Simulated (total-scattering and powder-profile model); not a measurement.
# G(r) of Na₃Hg with X-rays and with neutrons

Na₃Hg in the hexagonal space group P6₃/mmc; a = 6.929 Å and c = 5.443 Å (computed by DFT). Both functions were computed from this structure, cut at Q = 24 Å⁻¹.

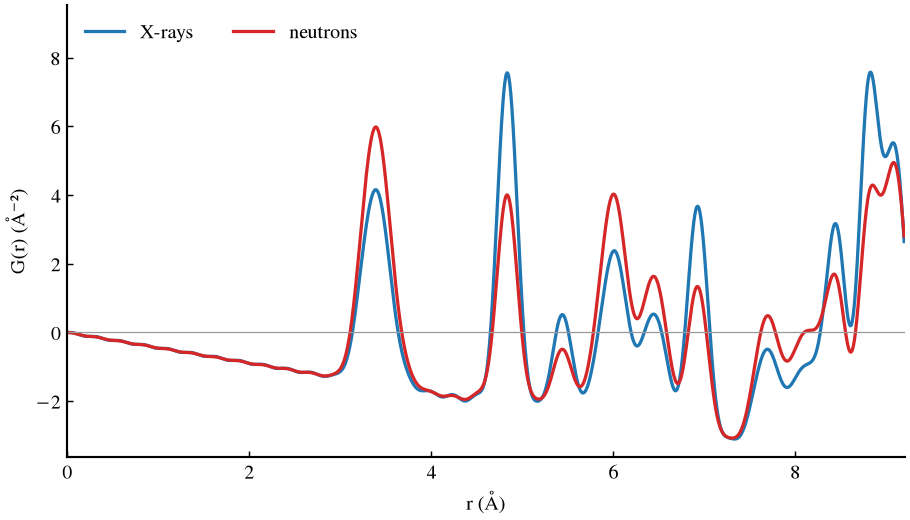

Every pair of atoms contributes at the same distance to both curves, but not with the same weight, since it counts by the product of what both atoms scatter. Hg–Hg pairs, nearest at 4.84 Å, have a weight of 8.02 with X-rays and 4.63 with neutrons (1 would be a pair of average scatterers). X-rays weigh atoms by their electrons (Hg 80 and Na 11), neutrons by nuclear scattering lengths (Hg 12.7 fm and Na 3.6 fm). The structure is taken as given: this run doesn't tell whether it is the form that the compound takes at room conditions.
